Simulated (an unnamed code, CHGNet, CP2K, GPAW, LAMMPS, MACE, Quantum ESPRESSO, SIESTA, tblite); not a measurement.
**Glassy 62SiO2-21K2O-18CaO (mol %) (110 atoms) in tblite**

Aim: run glassy 62SiO2-21K2O-18CaO (mol %) (110 atoms) in tblite and see how near its forces come to a plane-wave reference.

Method: the method is named at each step, in tblite 0.8.0.

## (1) The structure

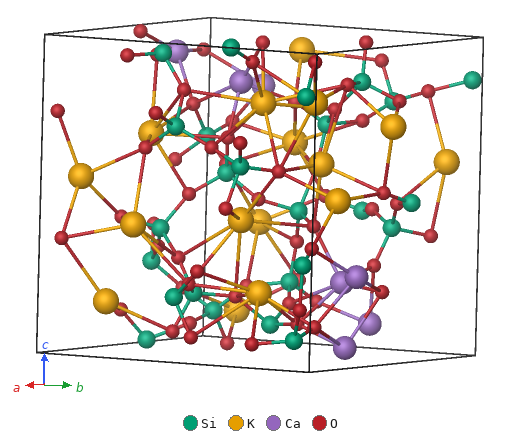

The cell as given, from a free direction (silicon teal, potassium orange, calcium purple, oxygen red). Some periodic images of atoms are drawn too.

The cell holds 110 atoms: 24 Si, 16 K, 7 Ca and 63 O. Its edges and angles: a = 11.833 Å, b = 11.833 Å, c = 11.833 Å, α = 90.0°, β = 90.0°, γ = 90.0°. 110 atoms (24 Si, 16 K, 7 Ca, 63 O) placed at random at 2.52 g/cm³, melted at 4000 K for 10 ps at fixed volume with the Morse and Coulomb pair potential with partial charges (Pedone, Malavasi, Menziani, Cormack and Segre, J. Phys. Chem. B 110, 11780 (2006)). Quenched from 4000 K to 300 K at 10 K/ps and fixed volume, held 10 ps at zero pressure.

The yardstick, on the same geometry:

| Property | Result |
| --- | --- |
| method | Kohn-Sham DFT, PBE, SSSP efficiency 1.3.0 pseudopotentials, plane waves (Quantum ESPRESSO 7.5); sssp-pbe-1.3.0-efficiency, cutoffs 60/480 Ry, Γ point |
| r.m.s. force component | 1.454 eV/Å |
| longest force | 6.839 eV/Å |
| pressure | 6.529 GPa |
| gap (highest filled to lowest empty level) | 2.231 eV |
| time | 13 min on 2 MPI ranks of Arm Neoverse V2, shared host |
| CPU time | 25 min |

## (2) GFN1-xTB

Method: GFN1-xTB tight binding, diagonalisation.

Input file run.py:

```python
import numpy as np
from ase.io import read
from tblite.ase import TBLite

atoms = read("structure.xyz")
atoms.calc = TBLite(method="GFN1-xTB", electronic_temperature=580, accuracy=1.0, max_iterations=250, mixer_damping=0.4, verbosity=1)
energy = atoms.get_potential_energy()
forces = atoms.get_forces()
print(f"energy {energy:.6f} eV")
print("forces (eV/A)")
for i, (a, f) in enumerate(zip(atoms, forces)):
    print(f"{i:4d} {a.symbol:2s} {f[0]:10.5f} {f[1]:10.5f} {f[2]:10.5f}")
stress = -atoms.get_stress(voigt=False) * 160.21766
print("stress (GPa, compression positive)")
for row in stress:
    print(" ".join(f"{x:10.4f}" for x in row))
print("charges (e)")
print(np.array2string(atoms.get_charges(), precision=4, suppress_small=True, max_line_width=110, threshold=100000))
```

Input file structure.xyz:

```xyz
110
Lattice="11.83285 0.00000 0.00000 0.00000 11.83285 0.00000 0.00000 0.00000 11.83285" Properties=species:S:1:pos:R:3 pbc="T T T"
Si 11.16749 5.48453 2.37225
Si 2.00164 9.28346 4.69658
Si 11.36770 11.15672 3.90247
Si 3.30314 7.13296 8.47516
Si 4.58097 9.40806 10.26370
Si 6.77620 1.68358 0.33025
Si 10.51929 10.34333 1.01088
Si 3.41236 5.76911 2.54548
Si 11.80339 11.38924 10.20926
Si 9.91889 7.46393 7.27803
Si 7.09308 2.34870 4.52796
Si 6.10717 6.61728 1.14897
Si 10.86575 7.50877 11.75771
Si 4.83845 0.62383 3.08932
Si 3.44774 2.05560 7.74070
Si 9.99521 4.66711 8.60438
Si 0.11679 6.84483 5.08245
Si 8.13520 4.48903 2.30883
Si 4.02767 11.34865 5.85560
Si 8.95037 3.39757 11.19944
Si 5.42240 4.13203 6.60320
Si 4.16859 2.96626 1.34622
Si 4.30668 6.62912 5.27792
Si 0.45000 8.27826 9.25814
K 1.65956 4.78449 7.58190
K 10.60129 3.30219 4.90389
K 0.83930 10.88883 7.18159
K 1.09643 2.10802 1.15879
K 6.17651 11.77913 8.82790
K 7.31495 6.81489 9.46794
K 10.20974 0.75150 6.52712
K 5.92222 8.55006 7.22064
K 8.64129 9.86162 9.73181
K 8.06705 10.60626 6.09084
K 7.90837 6.32324 5.11144
K 10.23400 1.98023 1.94958
K 7.61657 2.16861 8.07391
K 1.77587 3.39567 4.54121
K 1.80534 5.07617 11.03626
K 8.97403 7.83429 2.54560
Ca 3.52725 0.70074 10.80434
Ca 8.00161 11.46023 3.31710
Ca 0.07194 2.39118 9.46297
Ca 5.02565 9.02598 2.80107
Ca 5.04032 4.43838 9.98243
Ca 6.77774 10.28322 0.54703
Ca 2.03643 8.45599 1.07833
O 7.69431 3.52430 3.53305
O 3.34420 5.77171 9.23767
O 4.48926 2.05572 8.99143
O 1.24801 7.95381 5.27059
O 6.09676 4.56227 7.97806
O 9.91498 3.32823 7.72815
O 10.71571 11.07590 11.42343
O 11.09353 8.87345 0.82333
O 6.61870 8.10609 1.29108
[... 50 atom lines left out ...]
O 5.65669 11.16063 2.61672
O 2.69197 8.97368 3.30775
O 11.08490 6.21662 0.91586
O 8.95735 10.26654 1.42681
```

Started as:

```console
> OMP_NUM_THREADS=1 python run.py > output.txt
```

Output:

```text
------------------------------------------------------------
  cycle        total energy    energy error   density error
------------------------------------------------------------
      1     -329.7043761362  -3.3168047E+02   1.0407458E+00
      2      553.3508685314   8.8305524E+02   1.6285205E+00
      3     -111.3477208091  -6.6469859E+02   1.0300238E+00
      4     -250.4927604972  -1.3914504E+02   6.0430103E-01
      5     -332.2805117240  -8.1787751E+01   2.7707428E-01
      6     -357.6228666765  -2.5342355E+01   1.0884566E-01
      7     -356.6498435228   9.7302315E-01   1.0501025E-01
      8     -360.4477391179  -3.7978956E+00   1.9134589E-02
      9     -360.4037478957   4.3991222E-02   1.4693271E-02
     10     -360.3789786419   2.4769254E-02   1.4618893E-02
     11     -360.4445683478  -6.5589706E-02   5.6978394E-03
     12     -360.4564061220  -1.1837774E-02   1.9602620E-03
     13     -360.4558586276   5.4749438E-04   1.4803758E-03
     14     -360.4563835088  -5.2488117E-04   7.4693407E-04
     15     -360.4564124163  -2.8907521E-05   5.4098645E-04
     16     -360.4564700097  -5.7593402E-05   1.8067643E-04
     17     -360.4564730476  -3.0378437E-06   1.1505381E-04
     18     -360.4564772540  -4.2064663E-06   2.4132832E-05
     19     -360.4564772077   4.6324715E-08   1.5593170E-05
------------------------------------------------------------
energy -9808.520346 eV
forces (eV/A)
   0 Si    0.00451    1.75500    0.02871
   1 Si    0.07862   -0.68940   -0.70079
   2 Si    0.43136    2.69345   -0.65366
   3 Si   -0.02617   -0.43868   -1.96537
   4 Si    0.18218   -0.58905   -0.34678
   5 Si   -0.97615    0.17991    1.47481
   6 Si   -1.62244    0.43828    0.61857
   7 Si    2.28764   -1.21566   -1.48544
   8 Si   -1.64286   -2.60033   -1.13010
   9 Si   -0.18302    2.85438   -2.20356
  10 Si   -0.48204    1.10007   -0.03327
  11 Si    1.06086   -0.25403    0.26244
  12 Si   -1.55372   -0.96914    1.36244
  13 Si    0.09326   -2.06697    1.33045
  14 Si    3.50356   -0.91999   -0.47668
  15 Si    1.98723   -2.14149    0.96182
  16 Si    2.60457   -2.67644   -2.84394
  17 Si    0.98488    0.46794    0.09842
  18 Si   -3.76057    0.35120   -0.62204
  19 Si   -1.07685    0.60619   -0.59646
  20 Si    0.31034    0.03194    1.24355
  21 Si    1.46388    0.07739    0.67242
  22 Si   -0.16301    3.17384    2.46571
  23 Si    0.30171    0.32041    1.02293
[...]
102 O     2.05550    0.16597   -0.99358
 103 O    -3.81527   -0.80964    1.18642
 104 O     0.72670    0.18016    0.64833
 105 O    -0.73094    0.28422    1.40712
 106 O     0.83241   -2.24415   -0.90804
 107 O     1.21515   -0.05482   -2.09330
 108 O     0.24116    0.18113   -0.69283
 109 O    -1.70528    0.33211    0.22815
stress (GPa, compression positive)
    9.3562     1.0946    -1.0014
    1.0946     7.1346    -2.2579
   -1.0014    -2.2579     4.1389
charges (e)
[ 0.7383  0.743   0.6887  0.7352  0.6897  0.728   0.7288  0.7367  0.7069  0.7335  0.7304  0.7159  0.7311
  0.7446  0.7084  0.7194  0.7347  0.7646  0.7257  0.749   0.7375  0.7326  0.7499  0.7631  0.2269  0.3239
  0.2269  0.2102  0.1819  0.2137  0.2855  0.2634  0.2311  0.276   0.3177  0.232   0.239   0.2742  0.1272
  0.1821  1.1957  1.2082  1.217   1.1918  1.2155  1.1873  1.209  -0.3753 -0.5495 -0.5678 -0.3548 -0.559
 -0.6121 -0.4023 -0.3951 -0.5626 -0.3994 -0.5767 -0.3506 -0.3571 -0.344  -0.4011 -0.5914 -0.5087 -0.5729
 -0.3988 -0.4222 -0.3909 -0.5642 -0.5785 -0.3823 -0.3857 -0.3599 -0.4107 -0.6156 -0.4069 -0.4001 -0.3757
 -0.5981 -0.6261 -0.5668 -0.528  -0.3901 -0.5627 -0.5725 -0.6071 -0.4373 -0.5411 -0.5492 -0.4128 -0.5935
 -0.3488 -0.5378 -0.3376 -0.3917 -0.3933 -0.575  -0.3905 -0.5457 -0.4137 -0.3844 -0.5534 -0.3982 -0.5893
 -0.3754 -0.3836 -0.5451 -0.5137 -0.3776 -0.5592]
```

Banners, paths, timers and routine set-up lines are dropped from the logs unmarked, and long logs keep their key lines alone; longer cuts are marked.

Against the reference:

```yaml
r_m_s_force_component: 1.791 eV/Å
r_m_s_difference_of_force_components: 1048 meV/Å
longest_difference_of_force_vectors: 8651 meV/Å
force_difference_over_r_m_s_force: 72.03 %
slope_of_forces_against_the_reference_s: 0.9985
correlation_of_force_components: 0.811
pressure: 6.877 GPa
pressure_difference: 0.3473 GPa
```

Length of the force difference by element (eV/Å):

| element | atoms | mean | most |
| --- | --- | --- | --- |
| Ca | 7 | 0.68 | 1.8 |
| K | 16 | 3.5 | 8.7 |
| O | 63 | 0.47 | 0.97 |
| Si | 24 | 1.1 | 2.3 |

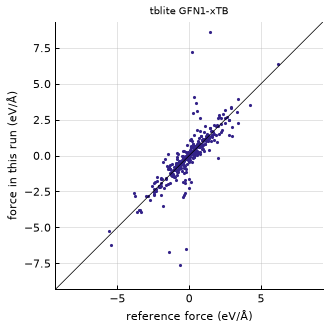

Force components against those of the reference; the line marks equality.

The surroundings of O102, picked at random, nearest first, numbered as they follow in the input and with coordinates relative to it.

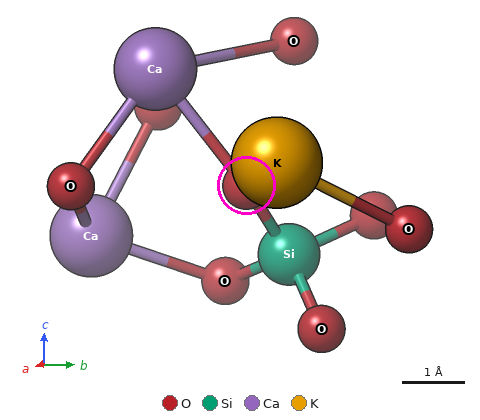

The atoms of the table, within 3.0 Å (arrows a, b, c point along x, y, z); some may hide others; the central atom is ringed.

| atom | x | y | z | distance (Å) | bonds | Mulliken charge (e) | Fx | Fy | Fz (eV/Å) |
| --- | --- | --- | --- | --- | --- | --- | --- | --- | --- |
| O102 | 0.00 | 0.00 | 0.00 | 0.00 | 3 | -0.55 | 1.41 | -1.00 | 1.70 |
| Si6 | -0.95 | 0.57 | -1.13 | 1.59 | 4 | 0.73 | -0.98 | 0.18 | 1.47 |
| Ca42 | 0.27 | -1.48 | 1.86 | 2.39 | 5 | 1.21 | 0.05 | 1.52 | -3.55 |
| O84 | -1.89 | -0.60 | -1.63 | 2.57 | 4 | -0.56 | -1.39 | -1.50 | -1.54 |
| O67 | -0.05 | 1.27 | -2.28 | 2.61 | 3 | -0.42 | -0.53 | -0.33 | -2.45 |
| K36 | 2.51 | 0.87 | 0.49 | 2.70 | 8 | 0.23 | -7.59 | -0.93 | 0.73 |
| O103 | -2.00 | 1.79 | -0.51 | 2.73 | 2 | -0.40 | 2.06 | 0.17 | -0.99 |
| O73 | -1.79 | 0.46 | 2.28 | 2.93 | 2 | -0.36 | 0.81 | 1.16 | 0.66 |
| O110 | 1.23 | -2.68 | -0.03 | 2.94 | 4 | -0.56 | -1.71 | 0.33 | 0.23 |
| O107 | -2.07 | -1.78 | 1.16 | 2.97 | 4 | -0.55 | 0.83 | -2.24 | -0.91 |
| Ca46 | -0.95 | -2.66 | -0.91 | 2.97 | 5 | 1.19 | -0.10 | 0.06 | -0.14 |
| O92 | 0.88 | 2.80 | -0.60 | 3.00 | 3 | -0.35 | -0.33 | 0.58 | 0.48 |

Atoms are counted from 1 here, from 0 in the log.

Forces lie 72 % from the reference's.

The difference per atom is largest on K (3.5 eV/Å on average, against 1.1 on Si).

## (3) What came out

| Item | Value |
| --- | --- |
| force difference from the reference | tblite GFN1-xTB, 72 % |

In words: Tight binding differs by 72 % (tblite GFN1-xTB); it is another model, with fitted parameters of its own, and the xTB methods hold dispersion. tblite GFN1-xTB: at 72 %, too far off to be of use. Periodic xTB results under one method name differ between programs and library versions. The reference's pressure holds the uncorrected Pulay stress of its 60 Ry basis, so small pressure differences, and their order, may be the reference's own error. The quench rate of 10 K/ps is many orders above laboratory rates, so the cell is likely richer in defects and strain than a real sample. The network of bonds at the start is that of the classical potential that made the cell, and needn't be the one that DFT or experiment would give. The reference's stress is far from hydrostatic: its diagonal is 8.6, 6.5, 4.5 GPa, compression counted positive. The electronic-structure runs sample only Γ, in a cell whose shortest periodic width is 12 Å.

[Also dropped from logs without a mark: logging warnings of Python, and SIESTA's first energy breakdown and zero terms.]

[Logs are printed without paths, hosts, clocks, repeated set-up lines and the standing remarks that a program may print on its own settings, such as how far it seeks lower states.]

[Hosts, paths, dates, database ids (printed as entryN), source tags and the programs' standing remarks are cut or masked in the printed files.]
